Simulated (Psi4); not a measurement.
**NF3 (SMILES FN(F)F) at PBE0/cc-pVTZ**

What is the vertical ionisation energy of NF3 at PBE0/cc-pVTZ? 

The results are computed with Psi4 1.11.

**What was measured.**

From NIST CCCBDB, for the gas: dipole moment 0.23 D.

The runs below are set against these values where they give the same quantity.

## Step 1: The molecule

NF3 has 4 atoms, charge 0, and is taken as a singlet. As SMILES, `FN(F)F`. The shape is that of a PBE0-D4/def2-TZVP optimisation.

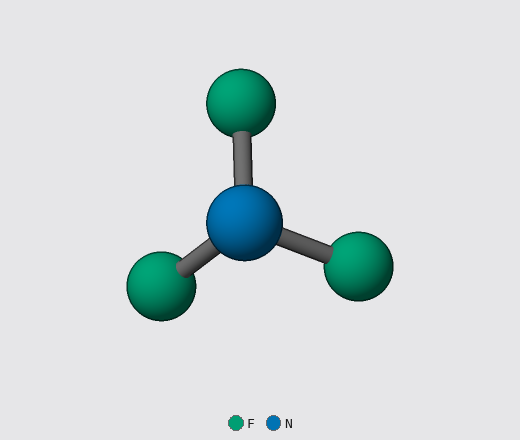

The structure, seen from a chosen angle (fluorine teal, nitrogen blue).

## Step 2: Energy and forces at PBE0/cc-pVTZ

Contents of calc.py:

```python
import psi4

psi4.set_memory('2200 MB')
psi4.set_num_threads(1)
psi4.core.set_output_file('f3n.out', False)

geom = psi4.geometry("""
F      0.614010     0.000340     1.066930
N      0.353420    -0.074150    -0.266250
F     -0.636280    -1.006490    -0.312240
F     -0.331150     1.080310    -0.488440
symmetry c1
no_reorient
no_com
""")

psi4.set_options({
    'basis': 'cc-pVTZ',
    'puream': True,
    'e_convergence': 1e-09,
    'd_convergence': 1e-08,
    'scf_type': 'pk',
    'dft_radial_points': 99,
    'dft_spherical_points': 590,
})

E = psi4.gradient('pbe0')
print('gradient / Eh bohr^-1')
print(E.np.round(6))
```

On the command line:

```bash
$ python calc.py
```

f3n.out:

```text
[...]
  Running in c1 symmetry.
[...]
  Nuclear repulsion =  134.276059580442933
[...]
  Multiplicity = 1
[...]
  Nalpha       = 17
  Nbeta        = 17
[...]
    Number of basis functions: 120
[...]
   @RKS iter   1:  -353.81399899545090   -2.26476e-01   4.17367e-03 ADIIS/DIIS
[...]
   @RKS iter  10:  -353.88333844321198   -4.39400e-11   7.46103e-09 DIIS
[...]
    Orbital Energies [Eh]
    ---------------------
    Doubly Occupied:
       1A    -24.847929     2A    -24.847924     3A    -24.847913
       4A    -14.682178     5A     -1.421370     6A     -1.285924
       7A     -1.285914     8A     -0.854284     9A     -0.658682
      10A     -0.658679    11A     -0.611260    12A     -0.516509
      13A     -0.516506    14A     -0.469593    15A     -0.469590
      16A     -0.454479    17A     -0.370675
[...]
  @RKS Final Energy:  -353.88333844321198
   => Energetics <=
    Nuclear Repulsion Energy =            134.2760595804429329
    One-Electron Energy =                -758.3035578894794071
    Two-Electron Energy =                 298.8014121636595064
    DFT Exchange-Correlation Energy =     -28.6572522978350364
    Empirical Dispersion Energy =           0.0000000000000000
    VV10 Nonlocal Energy =                  0.0000000000000000
    Total Energy =                       -353.8833384432119828
[...]
 Multipole Moments:
 ------------------------------------------------------------------------------------
     Multipole            Electronic (a.u.)      Nuclear  (a.u.)        Total (a.u.)
 ------------------------------------------------------------------------------------
 L = 1.  Multiply by 2.5417464519 to convert [e a0] to [Debye]
 Dipole X            :          1.3722696           -1.3357340            0.0365356
 Dipole Y            :         -0.2880253            0.2804165           -0.0076089
 Dipole Z            :         -1.0337914            1.0062792           -0.0275122
 Magnitude           :                                                    0.0463645
[...]
  -Total Gradient:
     Atom            X                  Y                   Z
    ------   -----------------  -----------------  -----------------
       1       -0.000157443801    -0.000024216923    -0.000597538334
       2       -0.000521240938     0.000118367047     0.000396722530
       3        0.000403567716     0.000458419354     0.000047281433
       4        0.000289298646    -0.000532506815     0.000133580326
[...]
```

On the terminal:

```text
gradient / Eh bohr^-1
[[-1.57e-04 -2.40e-05 -5.98e-04]
 [-5.21e-04  1.18e-04  3.97e-04]
 [ 4.04e-04  4.58e-04  4.70e-05]
 [ 2.89e-04 -5.33e-04  1.34e-04]]
```

Run time: 24 s. Hardware: 1 thread of Intel Xeon 6975P-C (Granite Rapids), shared host; peak memory 0.76 GiB.

## Step 3: The doublet cation, same level

Contents of calc.dat:

```
memory 2200 MB

molecule {
  1 2
  F
  N 1 1.36045
  F 2 1.36047 1 102.12203
  F 2 1.360435 1 102.12067 3 105.41318
  units angstrom
  symmetry c1
  no_reorient
  no_com
}

set basis cc-pVTZ
set reference uks
set puream true
set e_convergence 1e-09
set d_convergence 1e-08
set scf_type pk
set dft_radial_points 99
set dft_spherical_points 590
set maxiter 100

result, w = gradient('pbe0', return_wfn=True)
oeprop(w, 'LOWDIN_CHARGES', 'DIPOLE', 'WIBERG_LOWDIN_INDICES')
```

On the command line:

```bash
$ psi4 calc.dat calc.out -n 1
```

calc.out:

```text
[...]
  Running in c1 symmetry.
[...]
  Nuclear repulsion =  134.276060384966172
[...]
  Multiplicity = 2
[...]
  Nalpha       = 17
  Nbeta        = 16
[...]
    Number of basis functions: 120
[...]
   @UKS iter   1:  -353.24511941488169    3.42403e-01   5.30750e-03 DIIS/ADIIS
[...]
   @UKS iter  12:  -353.39592327456944   -1.18234e-11   6.18328e-09 DIIS
[...]
   @S^2 Observed:                7.590571502E-01
[...]
    Orbital Energies [Eh]
    ---------------------
    Alpha Occupied:
       1A    -25.220896     2A    -25.220891     3A    -25.220882
       4A    -15.116331     5A     -1.780001     6A     -1.639503
       7A     -1.639495     8A     -1.220242     9A     -1.013174
      10A     -1.013172    11A     -0.989261    12A     -0.860784
      13A     -0.860782    14A     -0.809854    15A     -0.809852
      16A     -0.792949    17A     -0.777531
    Alpha Virtual:
      18A     -0.340113    19A     -0.340102    20A     -0.308444
      21A      0.118253    22A      0.118254    23A      0.120254
      24A      0.175596    25A      0.401687    26A      0.401687
[...]
  @UKS Final Energy:  -353.39592327456944
   => Energetics <=
    Nuclear Repulsion Energy =            134.2760603849661720
    One-Electron Energy =                -746.2844139839871787
    Two-Electron Energy =                 286.8924164753127570
    DFT Exchange-Correlation Energy =     -28.2799861508611983
    Empirical Dispersion Energy =           0.0000000000000000
    VV10 Nonlocal Energy =                  0.0000000000000000
    Total Energy =                       -353.3959232745694408
[...]
  -Total Gradient:
     Atom            X                  Y                   Z
    ------   -----------------  -----------------  -----------------
       1        0.032039479271    -0.024397364975    -0.044781907649
       2       -0.119760947057     0.091218035957     0.073700153551
       3        0.032061131245    -0.048911202063    -0.014446994274
       4        0.055661587166    -0.017884088534    -0.014455230989
[...]
 Multipole Moments:
 ------------------------------------------------------------------------------------
     Multipole            Electronic (a.u.)      Nuclear  (a.u.)        Total (a.u.)
 ------------------------------------------------------------------------------------
 L = 1.  Multiply by 2.5417464519 to convert [e a0] to [Debye]
 Dipole X            :         -0.0463389           -0.2375810           -0.2839199
 Dipole Y            :          0.0353269            0.1809501            0.2162770
 Dipole Z            :          0.0285179            0.1462069            0.1747249
 Magnitude           :                                                    0.3973852
[...]
```

It took 30 s on 1 thread of Intel Xeon 6975P-C (Granite Rapids), shared host; peak memory 0.76 GiB.

## Step 4: Summary of results

At PBE0/cc-pVTZ:

```
                                          quantity          value
                         singlet NF3: total energy  -353.88334 Eh
                        singlet NF3: dipole moment         0.12 D
                          singlet NF3: HOMO energy      -10.09 eV
                          singlet NF3: LUMO energy        1.04 eV
                        singlet NF3: HOMO–LUMO gap       11.12 eV
             singlet NF3: largest force on an atom     0.034 eV/Å
                      doublet cation: total energy  -353.39592 Eh
doublet cation: HOMO energy (highest over α and β)      -21.16 eV
 doublet cation: LUMO energy (lowest over α and β)      -16.39 eV
                              doublet cation: ⟨S²⟩          0.759
          doublet cation: largest force on an atom     8.619 eV/Å
vertical ionisation energy (to the doublet cation)      13.263 eV
```

In words: Removing an electron at fixed nuclei costs 13.26 eV (1280 kJ/mol). The negative HOMO energy of the first species, 10.09 eV, lies 3.18 eV below that difference. At PBE0/cc-pVTZ: Experiment gives 0.23 D for the dipole moment (NIST CCCBDB), so the computed value is 0.11 D (49 %) too low.
